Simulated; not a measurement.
# Geometry relaxation of Mo14S27 (charge −1) (part 1 of 4)

Mo14S27 (defect cell, 41 atoms in the cell, total charge −1), computed with DFT r2SCAN, scalar-relativistic, plane waves, PAW, spin-polarised.

The structure derives from a Materials Project entry. It belongs to a series of runs on one base structure; here: S vacancy (site f), charge -1, atoms relaxed at the host's cell, started again with a moment of 3 μB. Figures and captions count atoms from 1; the log counts them from 0 in places.

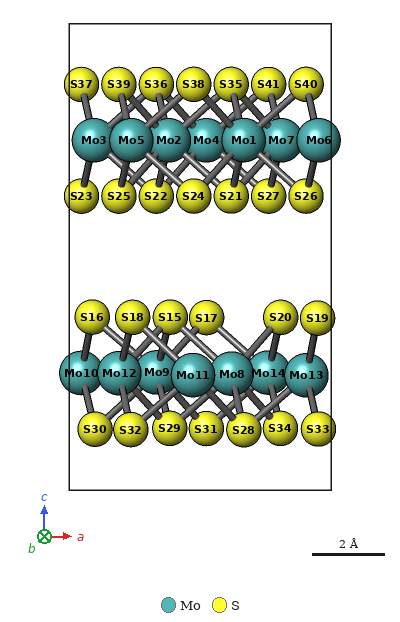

The input geometry (ball-and-stick view of the cell of the calculation, along the b axis; atoms are numbered from 1 in the order of the input).

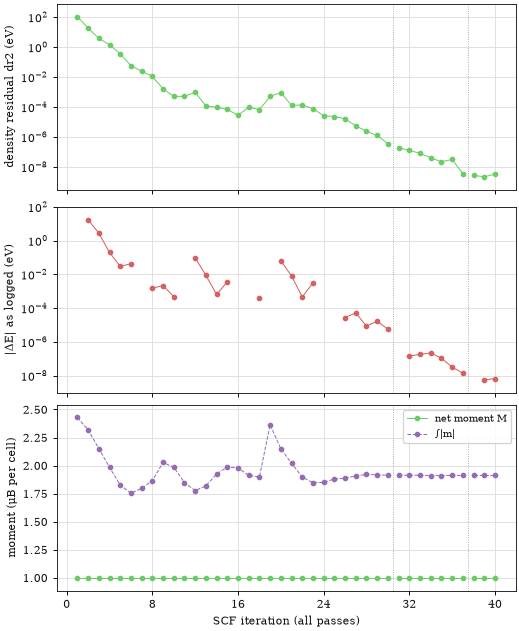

Convergence of the self-consistent field: density residual dr2, size of the energy change and magnetic moment against the SCF iteration. Dotted lines part the SCF passes that the log prints in full. The net moment stays at 1.0 μB per cell.

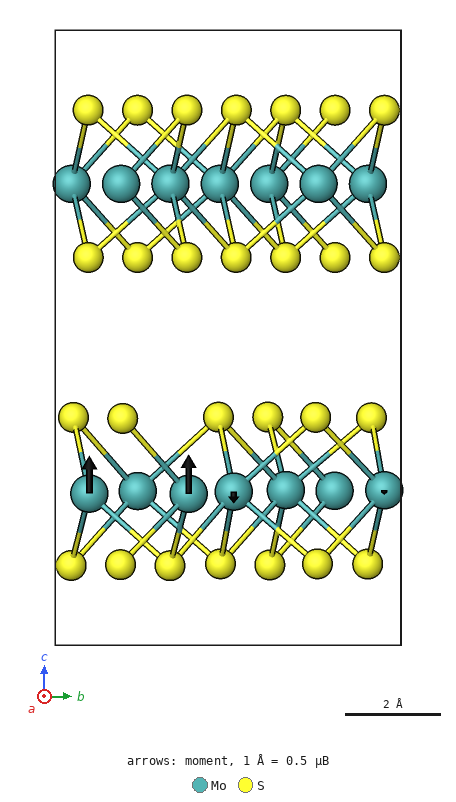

Magnetic moments of the sites as black arrows (ball-and-stick view of the cell of the calculation, along the a axis); small moments hardly show. The run is collinear, so the axis drawn is arbitrary. Site moments: Mo13 (0.42 μB); Mo11 (0.40 μB); Mo8 (−0.13 μB). They are counted near the atoms and needn't add up to the moment of the cell. Atoms are counted from 1 in the order of the input.

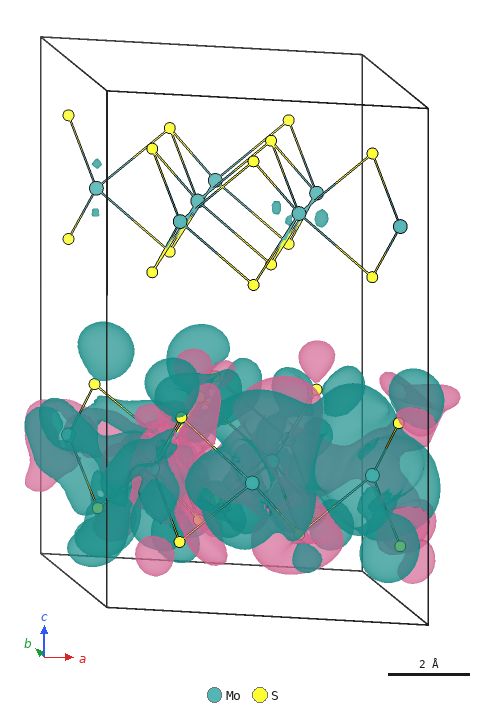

Isosurfaces of the magnetisation density (up minus down) at +0.002 (teal) and −0.002 e/Å³ (pink), seen slightly off an axis. Sticks mark near contacts. The outline is the calculation cell. The cell of the calculation (41 atoms) carries 1.0 μB net. The fields are those of the smooth PAW valence density.

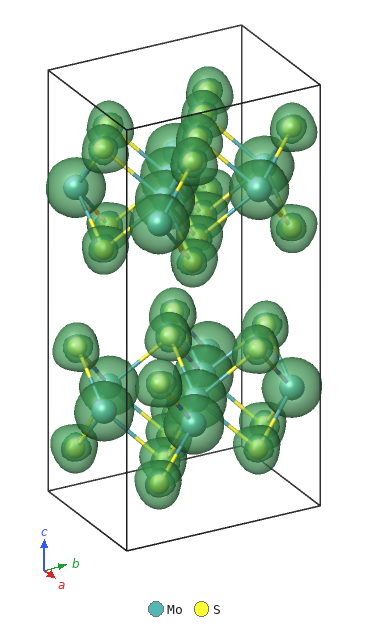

Isosurface of the valence pseudo-density at 1 e/Å³ (green), seen slightly off an axis. Sticks mark near contacts. The outline is the calculation cell. At this value the density breaks into separate islands; it holds about 45 % of the electrons treated as valence (semicore included). It is pinched off along the Mo–S (2.37 Å) and Mo–S (2.41 Å) contacts. On the grid the lowest density along these lines, outside the cores, is 0.65 e/Å³ (Mo–S, 2.37 Å) and 0.61 e/Å³ (Mo–S, 2.41 Å).

The input that produced these results follows, with the program's output.

The input
```yaml
crystal:
  lattice:
    - [1.5921337112, -8.2729694003, 0.0]
    - [-7.960668521, 2.75765646, 0.0]
    - [0.0, 0.0, -12.9903974441]
  atoms:
    - { symbol: Mo, position: [0.6660460909, 0.3328626776, 0.750511927] }
    - { symbol: Mo, position: [0.3803282474, 0.4756939829, 0.7500960255] }
    - { symbol: Mo, position: [0.0945930481, 0.6185857305, 0.7500744602] }
    - { symbol: Mo, position: [0.5231797969, 0.9043553819, 0.7500738322] }
    - { symbol: Mo, position: [0.2374824343, 0.0471961658, 0.7500964209] }
    - { symbol: Mo, position: [0.9517713833, 0.1900611791, 0.7500612923] }
    - { symbol: Mo, position: [0.8089516184, 0.7614549599, 0.7500509137] }
    - { symbol: Mo, position: [0.6201203572, 0.515958032, 0.2499370555], spin: 1.0 }
    - { symbol: Mo, position: [0.3339941482, 0.6667613376, 0.2525331728] }
    - { symbol: Mo, position: [0.046680042, 0.8077148911, 0.2513280177] }
    - { symbol: Mo, position: [0.4725444979, 0.0981588467, 0.2467526558], spin: 1.0 }
    - { symbol: Mo, position: [0.1913474591, 0.2381507849, 0.250897488] }
    - { symbol: Mo, position: [0.9053682725, 0.3855652663, 0.246375899], spin: 1.0 }
    - { symbol: Mo, position: [0.7603948037, 0.9515111318, 0.2522175677] }
    - { symbol: S, position: [0.3861496859, 0.4717978303, 0.3710209108] }
    - { symbol: S, position: [0.0880231118, 0.6144147509, 0.3711038301] }
    - { symbol: S, position: [0.524616932, 0.9144116848, 0.3700000852] }
    - { symbol: S, position: [0.242260669, 0.0522630541, 0.3705842677] }
    - { symbol: S, position: [0.9479445466, 0.1947464807, 0.3688808475] }
    - { symbol: S, position: [0.8072666264, 0.7530577454, 0.3706229727] }
    - { symbol: S, position: [0.6185087622, 0.5230710478, 0.6305788256] }
    - { symbol: S, position: [0.3327160779, 0.6662126943, 0.6303966333] }
    - { symbol: S, position: [0.0470403787, 0.8090715399, 0.630374897] }
    - { symbol: S, position: [0.4757678712, 0.0951176425, 0.6305456609] }
    - { symbol: S, position: [0.1898797472, 0.2376573496, 0.630390987] }
    - { symbol: S, position: [0.903825736, 0.3804416432, 0.63053175] }
    - { symbol: S, position: [0.7612799408, 0.9519731745, 0.6303492967] }
    - { symbol: S, position: [0.6666429, 0.3314594268, 0.1295631168] }
    - { symbol: S, position: [0.3840177813, 0.4775827452, 0.1325711309] }
    - { symbol: S, position: [0.0990526179, 0.6203727361, 0.1307551833] }
    - { symbol: S, position: [0.5236210109, 0.9035812782, 0.1322121831] }
    - { symbol: S, position: [0.2352922866, 0.0456303463, 0.129983078] }
    - { symbol: S, position: [0.9512662077, 0.1884305394, 0.1312793409] }
    - { symbol: S, position: [0.8061812611, 0.7582259543, 0.1325440418] }
    - { symbol: S, position: [0.6183997438, 0.5235290948, 0.8699193645] }
    - { symbol: S, position: [0.3327378134, 0.6662128513, 0.8697408266] }
    - { symbol: S, position: [0.0469862649, 0.8090738261, 0.8697392876] }
    - { symbol: S, position: [0.47540339, 0.0945709112, 0.8699382234] }
    - { symbol: S, position: [0.1898237425, 0.2376608491, 0.8697740665] }
    - { symbol: S, position: [0.9043701473, 0.3805641115, 0.8699398159] }
    - { symbol: S, position: [0.7612977444, 0.9519068678, 0.8697037981] }
  host:
    lattice:
      - [3.1842674074, 2.9e-09, 0.0]
      - [-1.5921337062, 2.7576564658, 0.0]
      - [0.0, 0.0, 12.9903974441]
    atoms:
      - { symbol: Mo, position: [0.6666666667, 0.3333333333, 0.25] }
      - { symbol: Mo, position: [0.3333333333, 0.6666666667, 0.75] }
      - { symbol: S, position: [0.6666666667, 0.3333333333, 0.6304739546] }
      - { symbol: S, position: [0.3333333333, 0.6666666667, 0.3695260454] }
      - { symbol: S, position: [0.6666666667, 0.3333333333, 0.8695260454] }
      - { symbol: S, position: [0.3333333333, 0.6666666667, 0.1304739546] }
total_charge: -1
basis:
  ecutwfc: 500
  xc_grid: 3
kpoints:
  mp_grid: { grid: [2, 2, 2], shift: [0.0, 0.0, 0.0] }
hamiltonian:
  xc: r2scan
scf:
  occupations: { method: gaussian, width: 0.01 }
output:
  forces: true
  stress: false
  eigenvalues: true
  populations: true
  charged_corrections:
    defect_position: [0.66666667, 0.33333333, 0.36952605]
    epsilon: [[14.2189, 0.0, 0.0], [0.0, 14.2189, 0.0], [0.0, 0.0, 4.8112]]
  write_density: true
  write_potential: true
  elf: true
  volumetric_format: npy
magnetization:
  spin_polarized: true
relax:
  adjacent_minimum: "off"
  f_tol: 0.025
  max_steps: 45
```

Run as:
```bash
dft run input.yaml --threads 8 --pin off --max-ram 20480MiB --backend cpu --events-out ev --progress --plain --runs-dir out
```

Output
```
Engine: dft, x86_64-unknown-linux-gnu
Pseudopotentials: kind: paw
Pseudopotential: Mo, paw, valence charge 14, recommended cutoff 500 eV (meta_gga), Mo.paw
Pseudopotential: S, paw, valence charge 6, recommended cutoff 500 eV (meta_gga), S.paw
Functional definition: r2SCAN
  parameter k0 = 0.174
  parameter k1 = 0.065
  parameter a1 = 4.9479
  exchange = r2scan_x(k0 = k0, k1 = k1, a1 = a1)
  correlation = r2scan_c
Crystal: 41 atoms, lattice volume = 798.491 Å³
Basis set: ecut = 500 eV, 20291 PW (Γ), exchange–correlation on 192×192×288 points (27 copies of the dense FFT grid, shifted against one another)
Bands: 222, of which v1, the nominal top of the filled ones, is band 180 counted from 1 (179 counted from 0)
Symmetry: 1 space group operations
Space group: P1 (ITA 1), of the structure as read, at distance tolerance 9.3e-5 Å
Magnetic group: BNS 1.1 (UNI 1), of the structure as read, at distance tolerance 9.3e-5 Å
k-points: 8
Non-local potential: Mo, projectors of the file, l = 0: 3, l = 1: 2, l = 2: 2, l = 3: 1
Non-local potential: S, projectors of the file, l = 0: 2, l = 1: 2, l = 2: 2
PAW form: soft (Blöchl's): semilocal exchange-correlation on the pseudo side does not see the compensation charge
PAW frozen core: Mo, regenerated for the run's functional (the file was generated under x = pbe(κ = 0.804, μ = 0.2195149727645171), c = pbe(β = 0.06672455060314922))
PAW frozen core: S, regenerated for the run's functional (the file was generated under x = pbe(κ = 0.804, μ = 0.2195149727645171), c = pbe(β = 0.06672455060314922))
PAW one-centre angular grid: Mo, 590 points (default); XC on 160 Gauss nodes
PAW one-centre angular grid: S, 302 points (default); XC on 160 Gauss nodes
Starting moments: Σ|m| = 3 μB on 3 of 41 sites
Initial wavefunctions: pseudopotential atomic-orbital guess
Functional: x = r2scan, c = r2scan; τ floored in thin density (d = 2e-4 eV/Å³)
```

The r2SCAN relaxation behind this (41 atoms in its input) needed 7.3 min on 8 threads of Intel Xeon Platinum 8259CL (Skylake/Cascade Lake), with a peak memory of 10 GiB. The machine was shared with other jobs. The program was a development build.
